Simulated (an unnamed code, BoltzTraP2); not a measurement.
**MgI2: band edges, effective masses and transport**

Aim: where do the bands of MgI2 have their extrema, how heavy are electrons and holes, and what Seebeck coefficient follows?

Main program and level: unnamed code; DFT LDA, scalar-relativistic, plane waves, PAW.

The database entry behind the starting cell has ideal inner coordinates that were not refined, so it need not match the best structure at ambient conditions.

## 1. Starting point

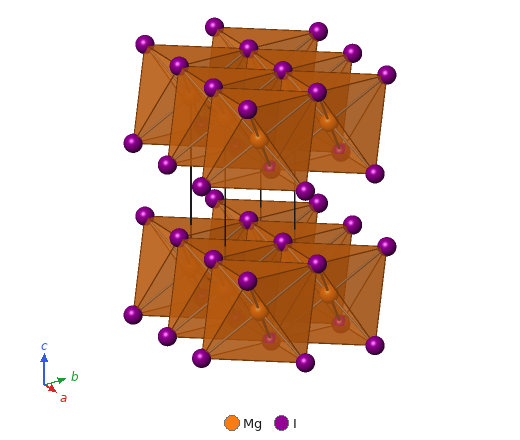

The cell as given, slightly off an axis (magnesium orange, iodine purple). 2×1×1 cells are drawn. Some periodic images of atoms are drawn too.

As a file:

```cif
data_structure
_symmetry_space_group_name_H-M 'P 1'
_symmetry_Int_Tables_number 1
_cell_length_a 4.1400
_cell_length_b 4.1400
_cell_length_c 6.8800
_cell_angle_alpha 90.000
_cell_angle_beta 90.000
_cell_angle_gamma 120.000
_cell_volume 102.12
loop_
_atom_site_label
_atom_site_type_symbol
_atom_site_fract_x
_atom_site_fract_y
_atom_site_fract_z
_atom_site_occupancy
Mg1 Mg 0.00000 0.00000 0.00000 1
I2 I 0.33333 0.66667 0.25000 1
I3 I 0.66667 0.33333 0.75000 1
```

## 2. A first look on a coarse mesh

A coarse mesh with broad smearing shows cheaply whether there is a gap and how far the cell is from rest. The later settings follow from it.

input.yaml reads:

```yaml
crystal:
  lattice:
    - [4.14, 0.0, 0.0]
    - [-2.07, 3.585345, 0.0]
    - [0.0, 0.0, 6.88]
  atoms:
    - { symbol: Mg, position: [0.0, 0.0, 0.0] }
    - { symbol: I, position: [0.333333, 0.666667, 0.25] }
    - { symbol: I, position: [0.666667, 0.333333, 0.75] }
kpoints:
  mp_grid: { grid: [6, 6, 4] }
hamiltonian:
  xc: lda
scf:
  occupations: { method: gaussian, width: 0.05 }
output:
  forces: true
  stress: true
  eigenvalues: true
```

Launch:

```sh
$ dft run input.yaml --threads 2 --pin off --max-ram 5120MiB --backend cpu --events-out ev --progress --plain --runs-dir out
```

Numbers of over 12 decimals in the logs are rounded to 6 here.

Output:

```text
Warning: the atoms were moved onto the symmetric positions of the space group found under crystal.symmetry.tolerance 1.0e-5 (fractional; no operation is sought that the atoms, as they stand in a round, miss by more than twice it, and no atom is moved by as much as it), and the run uses the moved positions. Before a round's move an operation carried an atom to 4.14e-6 Å from where it should land, the largest such dist [...]
Engine: dft, x86_64-unknown-linux-gnu
Pseudopotentials: kind: paw
Pseudopotential: Mg, paw, valence charge 10, recommended cutoff 420 eV (normal), Mg.paw
Pseudopotential: I, paw, valence charge 17, recommended cutoff 420 eV (normal), I.paw
Functional definition: SPW92
  exchange = slater_x
  correlation = pw_c
Crystal: 3 atoms, lattice volume = 102.122 Å³
Basis set: ecut = 420 eV, 1979 PW (Γ)
Bands: 27, of which v1, the nominal top of the filled ones, is band 22 counted from 1 (21 counted from 0)
Symmetry: 12 space group operations
Space group: P-3m1 (ITA 164), of the structure as read, at distance tolerance 4.7e-5 Å
k-points: 24 of 144
Non-local potential: Mg, projectors of the file, l = 0: 3, l = 1: 2, l = 2: 1
Non-local potential: I, projectors of the file, l = 0: 2, l = 1: 2, l = 2: 2, l = 3: 2
PAW form: soft (Blöchl's): semilocal exchange-correlation on the pseudo side does not see the compensation charge
PAW frozen core: Mg, regenerated for the run's functional, and the local potential with it (the file was generated under x = pbe(κ = 0.804, μ = 0.219515), c = pbe(β = 0.066725))
PAW frozen core: I, regenerated for the run's functional, and the local potential with it (the file was generated under x = pbe(κ = 0.804, μ = 0.219515), c = pbe(β = 0.066725))
PAW one-centre angular grid: Mg, 110 points (default); XC on 64 Gauss nodes
PAW one-centre angular grid: I, 590 points (default); XC on 64 Gauss nodes
Initial density: superposition of atomic densities (neutral atoms: chi_scale 0, normalization atom), corrected by the library's trained network
Initial wavefunctions: pseudopotential atomic-orbital guess
Functional: x = slater, c = lda
SCF iter   1: F=—  HF=-16616.495594 eV  |F-HF|=—  |Δ(HF+E_count)|=         —  Δρ=4.67e-3  dr2=7.26e-3  ethr=1.77e-3  ⟨swp⟩=7.3  Hψ=3165  notcnv=0
preconditioner: auto → Resta (q_TF=auto, 2.371 Å⁻¹)  ε∞=3.1  [insulator: Δε(μ)=3.325 eV  Ē_g=10.035 eV  σ=0.050 eV  W_gap=1.00  n_scr=22 (ndim 8)  ℏωp=14.7 eV  f_vac=0.077  D(μ)=0.00/eV (n_scr^D=0)  ε∞_Penn≈3.1]
SCF iter   2: F=—  HF=-16616.491184 eV  |F-HF|=—  |Δ(HF+E_count)|=   4.41e-3  Δρ=2.23e-3  dr2=2.24e-3  ethr=1.65e-5  ⟨swp⟩=2.0  Hψ=1416  notcnv=0  defer=12
SCF iter   3: F=—  HF=-16616.490823 eV  |F-HF|=—  |Δ(HF+E_count)|=   3.61e-4  Δρ=4.99e-4  dr2=2.23e-4  ethr=5.10e-6  ⟨swp⟩=2.0  Hψ=1108  notcnv=0
automatic band count: iteration 3 solves 26 bands in place of 27: the levels show a gap, and the empty bands left out lie too high to hold charge; the band table lists the bands solved (type scf.n_extra_bands for more)
SCF iter   4: F=—  HF=-16616.490792 eV  |F-HF|=—  |Δ(HF+E_count)|=   3.10e-5  Δρ=1.52e-4  dr2=2.21e-5  ethr=5.07e-7  ⟨swp⟩=3.0  Hψ=1136  notcnv=0
SCF iter   5: F=—  HF=-16616.490792 eV  |F-HF|=—  |Δ(HF+E_count)|=   2.13e-7  Δρ=2.44e-5  dr2=8.39e-7  ethr=5.02e-8  ⟨swp⟩=1.1  Hψ=651  notcnv=0
SCF iter   6: F=-16616.490792 eV  HF=-16616.490792 eV  |F-HF|=1.02e-8  |Δ(HF+E_count)|=   1.59e-7  Δρ=9.66e-6  dr2=9.16e-8  ethr=2.27e-10  ⟨swp⟩=7.8  Hψ=2729  notcnv=0
SCF 1 converged in 6 iterations: F = -16616.490792 eV  dr2 = 9.16e-8
  greatest PAW one-centre occupation: 1.000 electrons in one spin orbital (limit 2), on the Mg atom at site 0 (counted from 0), in its partial waves of l = 0
SCF converged after 6 iterations
Free energy (F): -16616.490792 eV
Harris-Foulkes:  -16616.490792 eV  (|F-HF|=1.02e-8)
Internal energy: -16616.490792 eV  (E = F + TS)
E sigma→0 (E₀):  -16616.490792 eV
Fermi energy:    6.371322 eV
--- Per-component energies (eV) ---
  E_band       = -1130.795467
  E_kinetic    = 455.723371
  E_local      = -5745.456916  (includes V_loc(G=0)·N_el)
  E_nonlocal   = -75.007867
  E_hartree    = 2699.440869
  E_xc         = -283.494278
  E_vxc        = -294.891416  (∫ρ·V_xc dr)
  E_paw        = -9592.156172  (= ΣΔE_a)
  E_vpaw       = -870.041230  (= ΣTr[D̂ρ^β])
  E_aug_tail   = 0.000132  (compensation charges beyond the density's cutoff)
  E_ewald      = -4077.252840
  E_core_change = 1.712909  (= ΣΔE_core)
  E_smearing   = -0.000000  (= −TS)
  E_closure    = -0.000000  (closes the sum)
  Σ components = -16616.490792   (vs F -16616.490792, Δ=0.00e0)
--- Forces (eV/Å), atoms counted from 1 ---
  atom   1  Mg     0.00000000     0.00000000     0.00000000
  atom   2  I     -0.00000000    -0.00000000    -0.37533313
  atom   3  I      0.00000000     0.00000000     0.37533313
  max |Σ_I F_I| component: 9.25e-18 eV/Å
--- Stress (GPa, compression-positive) ---
       -1.808422       0.000000      -0.000000
        0.000000      -1.808422      -0.000000
       -0.000000      -0.000000      -2.389179
  P = ⅓ Tr σ = -2.0020 GPa (-20.020 kbar)
--- Band table (eV; the first three rows and the last of 24) ---
  k-point 0: bands = [... 18 lower, 4.3425, 4.6862, 4.7082, 4.7082, 8.0744, 9.4022, 11.4324, 11.4324]
  k-point 1: bands = [... 18 lower, 4.3889, 4.3889, 4.6598, 4.6598, 8.6725, 9.4466, 11.3235, 11.3235]
  k-point 2: bands = [... 18 lower, 4.4668, 4.4668, 4.5799, 4.5799, 9.2156, 9.4524, 11.2333, 11.2333]
  k-point 23: bands = [... 18 lower, 1.9482, 2.4389, 4.1532, 4.1532, 9.2710, 10.1674, 10.1674, 11.7226]
```

It took 0.67 s on 2 threads of AMD EPYC 9R45, shared host; peak memory 0.42 GiB; 1.2 s of CPU time.

This step gave:

* free energy: -16616.4908 eV
* pressure: -2.002 GPa
* energy per atom: -5538.8303 eV
* volume per atom: 34.04 Å³
* VBM k: 0, 0, 0
* CBM k: 0, -0.5, -0.5
* gap on the ground-state mesh: 3.327 eV
* direct gap on the ground-state mesh: 3.366 eV

Force by atom:

```
atom  x (eV/Å)  y (eV/Å)  z (eV/Å)   size
 Mg1     0.000     0.000     0.000  0.000
  I2     0.000     0.000    -0.375  0.375
  I3     0.000     0.000     0.375  0.375
```

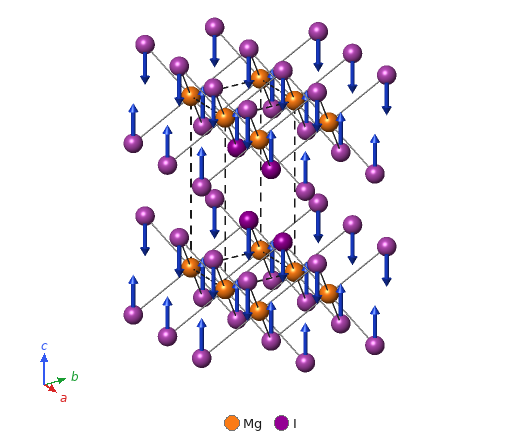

Force as arrows, the longest 0.375 eV/Å. 2×1×1 cells are drawn. Some periodic images of atoms are drawn too.

The cell starts stretched (-2.0 GPa), and the mesh shows a gap of 3.33 eV.

## 3. The cell as tabulated

The cell keeps its given size, so that the results do not carry the functional's error in volume. The ions relax in it.

input.yaml, as its differences from that of step 2:

```diff
@@ -14,3 +14,3 @@
 scf:
-  occupations: { method: gaussian, width: 0.05 }
+  occupations: { method: gaussian, width: 0.02 }
 output:
@@ -19 +19,6 @@
   eigenvalues: true
+  populations: true
+relax:
+  adjacent_minimum: "off"
+  f_tol: 0.001
+  max_steps: 60
```

Output:

```text
[...]
Warning: output.stress: scf.convergence.dr2_threshold = 1e-9 eV (the default of a walk held to its f_tol) is looser than the 3e-10 eV advised for a printed stress (1e-10 eV for each atom of the cell: 3). What an SCF threshold leaves in a stress goes as its square root, and in the free energy as the threshold itself, and one threshold admits the most on a small cell: [figures from the program's tests cut] Every solve  [...]
[...]
Crystal: 3 atoms, lattice volume = 102.122 Å³
Basis set: ecut = 420 eV, 1979 PW (Γ)
Bands: 27, of which v1, the nominal top of the filled ones, is band 22 counted from 1 (21 counted from 0)
Symmetry: 12 space group operations
[...]
k-points: 24 of 144
[...]
SCF iter   1: F=—  HF=-16616.495594 eV  |F-HF|=—  |Δ(HF+E_count)|=         —  Δρ=4.67e-3  dr2=7.26e-3  ethr=1.77e-3  ⟨swp⟩=8.0  Hψ=3296  notcnv=0
[...]
SCF iter   6: F=-16616.490792 eV  HF=-16616.490792 eV  |F-HF|=6.69e-9  |Δ(HF+E_count)|=   1.40e-7  Δρ=9.83e-6  dr2=9.27e-8  ethr=2.27e-10  ⟨swp⟩=10.0  Hψ=3062  notcnv=0
SCF 1 converged in 6 iterations: F = -16616.490792 eV  dr2 = 9.27e-8
[...]
relax step   1: F+E_penalty+E_count = -16616.49079220 eV  Δ(F+E_penalty+E_count) = +0.000e0 eV  max|allowed force component| = 3.753e-1 eV/Å  Δτ_max = 0.0000 Å  (6 SCF iters, dr2 threshold 1.00e-7 eV, accepted)
[...]
iter 1 solved again at ethr=5.15e-5 eV; its pass at ethr=3.10e-3 eV (dr2=2.26e-2 eV) is discarded
[...]
SCF iter   5: F=-16616.509046 eV  HF=-16616.509046 eV  |F-HF|=1.13e-7  |Δ(HF+E_count)|=   5.55e-7  Δρ=2.05e-5  dr2=4.90e-7  ethr=2.00e-8  ⟨swp⟩=11.0  Hψ=2843  notcnv=0
SCF 2 converged in 5 iterations: F = -16616.509046 eV  dr2 = 4.90e-7
relax step   2: F+E_penalty+E_count = -16616.50904575 eV  Δ(F+E_penalty+E_count) = -1.825e-2 eV  max|allowed force component| = 2.437e-1 eV/Å  Δτ_max = 0.1232 Å  (5 SCF iters, dr2 threshold 8.80e-6 eV, accepted)
SCF iter   1: F=—  HF=-16616.521062 eV  |F-HF|=—  |Δ(HF+E_count)|=         —  Δρ=1.89e-3  dr2=3.28e-3  ethr=6.68e-5  ⟨swp⟩=5.5  Hψ=1915  notcnv=0  defer=24
[...]
SCF iter   4: F=-16616.520095 eV  HF=-16616.520095 eV  |F-HF|=3.06e-7  |Δ(HF+E_count)|=   1.08e-5  Δρ=5.07e-5  dr2=2.86e-6  ethr=8.44e-9  ⟨swp⟩=10.1  Hψ=3192  notcnv=0
SCF 3 converged in 4 iterations: F = -16616.520095 eV  dr2 = 2.86e-6
relax step   3: F+E_penalty+E_count = -16616.52009496 eV  Δ(F+E_penalty+E_count) = -1.105e-2 eV  max|allowed force component| = 2.254e-2 eV/Å  Δτ_max = 0.0505 Å  (4 SCF iters, dr2 threshold 3.71e-6 eV, accepted)
[...]
relax step   4: F+E_penalty+E_count = -16616.52019123 eV  Δ(F+E_penalty+E_count) = -9.626e-5 eV  max|allowed force component| = 6.463e-4 eV/Å  Δτ_max = 0.0042 Å  (4 SCF iters, dr2 threshold 3.17e-8 eV, accepted)
[...]
SCF iter   3: F=-16616.520191 eV  HF=-16616.520191 eV  |F-HF|=2.18e-11  |Δ(HF+E_count)|=  9.09e-11  Δρ=2.55e-7  dr2=1.01e-10  ethr=2.27e-12  ⟨swp⟩=4.2  Hψ=2002  notcnv=0
SCF 5 converged in 3 iterations: F = -16616.520191 eV  dr2 = 1.01e-10
relax step   5: F+E_penalty+E_count = -16616.52019123 eV  Δ(F+E_penalty+E_count) = -8.367e-10 eV  max|allowed force component| = 6.660e-4 eV/Å  Δτ_max = 0.0000 Å  (3 SCF iters, accepted)
SCF converged after 3 iterations
Free energy (F): -16616.520191 eV
[...]
Internal energy: -16616.520191 eV  (E = F + TS)
E sigma→0 (E₀):  -16616.520191 eV
Fermi energy:    6.396614 eV
[...]
--- Forces (eV/Å), atoms counted from 1 ---
  atom   1  Mg     0.00000000     0.00000000     0.00000000
  atom   2  I     -0.00000000     0.00000000    -0.00066595
  atom   3  I      0.00000000    -0.00000000     0.00066595
  max |Σ_I F_I| component: 4.63e-18 eV/Å
--- Stress (GPa, compression-positive) ---
       -1.057036       0.000000      -0.000000
       -0.000000      -1.057036      -0.000000
       -0.000000      -0.000000      -0.622954
  P = ⅓ Tr σ = -0.9123 GPa (-9.123 kbar)
--- Band table (eV; the first three rows and the last of 24) ---
  k-point 0: bands = [... 18 lower, 4.2177, 4.6095, 4.6095, 4.6960, 8.2038, 9.3016, 11.3088, 11.3088, ... 1 higher]
  k-point 1: bands = [... 18 lower, 4.2558, 4.2558, 4.5698, 4.5698, 8.7347, 9.3505, 11.2159, 11.2159, ... 1 higher]
  k-point 2: bands = [... 18 lower, 4.3076, 4.3076, 4.5163, 4.5163, 9.1929, 9.3823, 11.1365, 11.1365, ... 1 higher]
  k-point 23: bands = [... 18 lower, 1.8476, 2.4381, 4.1332, 4.1332, 9.4721, 10.3975, 10.3975, 11.8854, ... 1 higher]
--- Relaxed structure (5 steps of the walk, 5 accepted, 0 SCFs on fresh bases) ---
  F+E_penalty+E_count = -16616.52019123 eV   max|allowed force component| = 6.660e-4 eV/Å
  atoms:
    - { symbol: Mg, position: [0, 0, 0.0] }
    - { symbol: I, position: [0.333333, 0.666667, 0.238822] }
    - { symbol: I, position: [0.666667, 0.333333, 0.761178] }
--- Löwdin populations: 3 sites ---
  site symbol       q [e]
     0     Mg      8.6427
     1      I     17.5628
     2      I     17.5628
  spilling = 0.005267 (of n_electrons = 44.000000)
```

It took 3 s on 2 threads; peak memory 0.45 GiB; 5.5 s of CPU time.

The steps of the relaxation:

```
step  energy less that of the first step (eV)  largest force component (eV/Å)
   1                                   0.0000                          0.3753
   2                                  -0.0183                          0.2437
   3                                  -0.0293                          0.0225
   4                                  -0.0294                          0.0006
   5                                  -0.0294                          0.0007
```

Forces are held to the 12 operations that the run works with; a distortion that breaks them can't arise in this run.

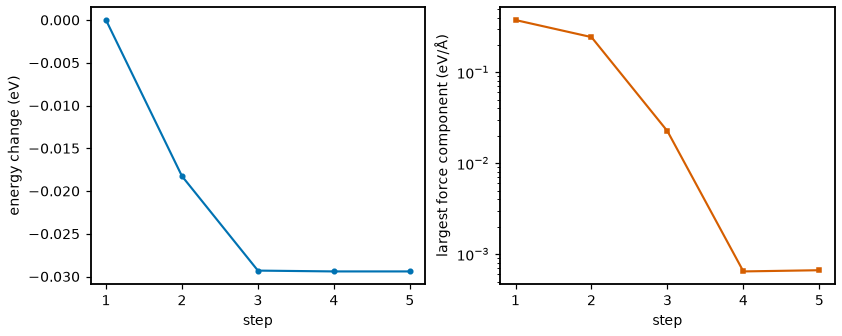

Energy and largest force along the relaxation.

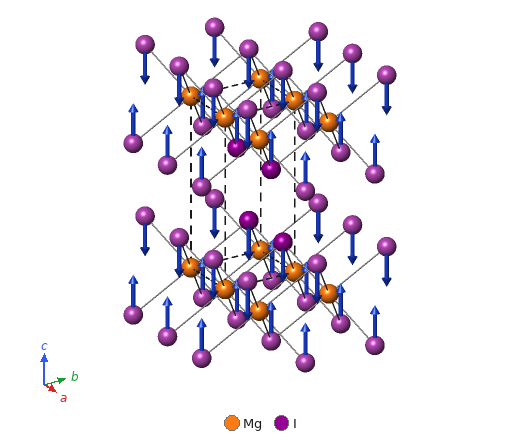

Displacements in the relaxation, exaggerated; the longest in the cell stands for 0.08 Å. 2×1×1 cells are drawn. Some periodic images of atoms are drawn too.

The atoms that moved most (Å):

```
atom     dx     dy      dz  length
  I2  0.000  0.000  -0.077   0.077
  I3  0.000  0.000   0.077   0.077
```

Final coordinates:

```xyz
3
Lattice="4.1400 0.0000 0.0000 -2.0700 3.5853 0.0000 0.0000 0.0000 6.8800" Properties=species:S:1:pos:R:3 pbc="T T T"
Mg    0.0000    0.0000    0.0000
I     0.0000    2.3902    1.6431
I     2.0700    1.1951    5.2369
```

Numbers from this step:

| Property | Result |
| --- | --- |
| free energy | -16616.5202 eV |
| pressure | -0.9123 GPa |
| energy per atom | -5538.8401 eV |
| CBM k | 0, -0.5, 0.25 |
| gap on the ground-state mesh | 3.402 eV |
| direct gap on the ground-state mesh | 3.508 eV |

The relaxation ends 9.8 meV an atom lower, with a largest force component of 6.7e-4 eV/Å.

## 4. Bands over the whole zone

A mesh of 18×18×8 points at fixed density shows where the extrema lie and feeds the interpolation.

input.yaml reads:

```yaml
crystal:
  lattice:
    - [4.1399999009, 0.0, 0.0]
    - [-2.0699999504, 3.5853450858, 0.0]
    - [0.0, 0.0, 6.88]
  atoms:
    - { symbol: Mg, position: [0.0, 0.0, 0.0] }
    - { symbol: I, position: [0.3333333333, 0.6666666667, 0.2388216025] }
    - { symbol: I, position: [0.6666666667, 0.3333333333, 0.7611783975] }
kpoints:
  mp_grid: { grid: [6, 6, 4] }
  band_path:
    path:
      - [[0.0, 0.0, 0.0], [0.5, 0.0, 0.0], [0.33333333, 0.33333333, 0.0], [0.0, 0.0, 0.0], [0.0, 0.0, 0.5], [0.5, 0.0, 0.5], [0.33333333, 0.33333333, 0.5], [0.0, 0.0, 0.5]]
      - [[0.5, 0.0, 0.5], [0.5, 0.0, 0.0]]
      - [[0.33333333, 0.33333333, 0.5], [0.33333333, 0.33333333, 0.0]]
    npoints: 8
hamiltonian:
  xc: lda
scf:
  occupations: { method: gaussian, width: 0.01 }
  n_extra_bands: 9
output:
  eigenvalues: true
  boltztrap: { nscf_kmesh: [18, 18, 8] }
checkpoint:
  read: start.run
  write: ck
  compress: false
  write_wavefunctions: false
  write_every: 100000
```

Output:

```text
[...]
Crystal: 3 atoms, lattice volume = 102.122 Å³
Basis set: ecut = 420 eV, 1979 PW (Γ)
Bands: 31, of which v1, the nominal top of the filled ones, is band 22 counted from 1 (21 counted from 0)
Symmetry: 12 space group operations
[...]
k-points: 24 of 144
[...]
SCF iter   1: F=—  HF=-16616.520191 eV  |F-HF|=—  |Δ(HF+E_count)|=         —  Δρ=8.87e-7  dr2=4.65e-10  ethr=8.77e-7  ⟨swp⟩=3.5  Hψ=5836  notcnv=0
eigensolver tolerance schedule: the retry pair's looser diagonalisation over-reported the residual by 829879.26 of it (diagonalisation noise at an unbounded share of the residual, at the tolerance the schedule requests for it); recorded, not acted on — ethr = c·dr2/N_el stays at c = 1.0e-1
[...]
SCF iter   2: F=—  HF=-16616.520191 eV  |F-HF|=—  |Δ(HF+E_count)|=   3.17e-7  Δρ=6.24e-7  dr2=3.01e-10  ethr=1.06e-12  ⟨swp⟩=7.2  Hψ=3432  notcnv=0
SCF iter   3: F=-16616.520191 eV  HF=-16616.520191 eV  |F-HF|=1.60e-10  |Δ(HF+E_count)|=  1.60e-10  Δρ=3.76e-7  dr2=1.24e-10  ethr=1.00e-12  ⟨swp⟩=1.0  Hψ=1854  notcnv=0
SCF 1 converged in 3 iterations: F = -16616.520191 eV  dr2 = 1.24e-10
[...]
NSCF: frozen V_eff on 75 k-points
[...]
SCF converged after 3 iterations
Free energy (F): -16616.520191 eV
[...]
Internal energy: -16616.520191 eV  (E = F + TS)
E sigma→0 (E₀):  -16616.520191 eV
Fermi energy:    6.396693 eV
[...]
--- Band table (eV; the first three rows and the last of 24) ---
  k-point 0: bands = [... 18 lower, 4.2177, 4.6095, 4.6095, 4.6960, 8.2038, 9.3016, 11.3088, 11.3088, ... 5 higher]
  k-point 1: bands = [... 18 lower, 4.2558, 4.2558, 4.5698, 4.5698, 8.7347, 9.3505, 11.2159, 11.2159, ... 5 higher]
  k-point 2: bands = [... 18 lower, 4.3076, 4.3076, 4.5163, 4.5163, 9.1929, 9.3823, 11.1365, 11.1365, ... 5 higher]
  k-point 23: bands = [... 18 lower, 1.8476, 2.4381, 4.1332, 4.1332, 9.4721, 10.3975, 10.3975, 11.8854, ... 5 higher]
```

The job ended after 5.8 s (2 threads; peak memory 0.65 GiB).

The electronic bands at the labelled points (eV, zero at the Fermi level of the run; v1 is the highest filled band, c1 the lowest empty one):

```
    point     v4     v3     v2     v1    c1    c2    c3    c4
        Γ  -2.18  -1.79  -1.79  -1.70  1.81  2.90  4.91  4.91
        M  -3.58  -3.14  -2.62  -2.18  1.80  3.50  3.73  5.24
        K  -4.18  -3.65  -2.93  -2.93  2.13  5.71  5.71  5.73
        Γ  -2.18  -1.79  -1.79  -1.70  1.81  2.90  4.91  4.91
        A  -2.09  -2.09  -1.88  -1.88  2.80  2.99  4.74  4.74
        L  -2.98  -2.87  -2.51  -2.40  1.72  3.37  3.89  4.29
        H  -4.55  -3.96  -2.26  -2.26  3.08  4.00  4.00  5.49
        A  -2.09  -2.09  -1.88  -1.88  2.80  2.99  4.74  4.74
jump to L  -2.98  -2.87  -2.51  -2.40  1.72  3.37  3.89  4.29
        M  -3.58  -3.14  -2.62  -2.18  1.80  3.50  3.73  5.24
jump to H  -4.55  -3.96  -2.26  -2.26  3.08  4.00  4.00  5.49
        K  -4.18  -3.65  -2.93  -2.93  2.13  5.71  5.71  5.73
```

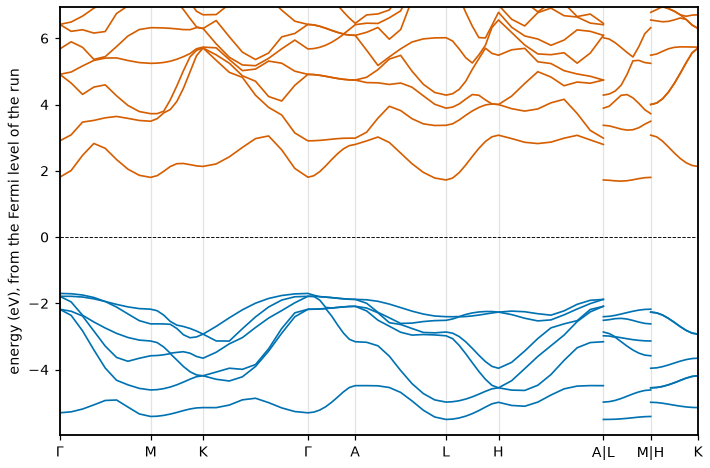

Electronic bands along the path; lines of filled and empty bands in two colours.

The path shows an indirect gap of 3.39 eV (valence top at Γ, conduction bottom between L and M). The least direct gap is 3.51 eV.

[end of part 1 of 4]

[Launcher and loader lines and one remark on files are left out of these logs.]

[Logs are printed without paths, hosts, clocks, repeated set-up lines and the standing remarks that a program may print on its own settings, such as how far it seeks lower states.]

[Hosts, paths, dates, database ids (printed as entryN), source tags and the programs' standing remarks are cut or masked in the printed files.]
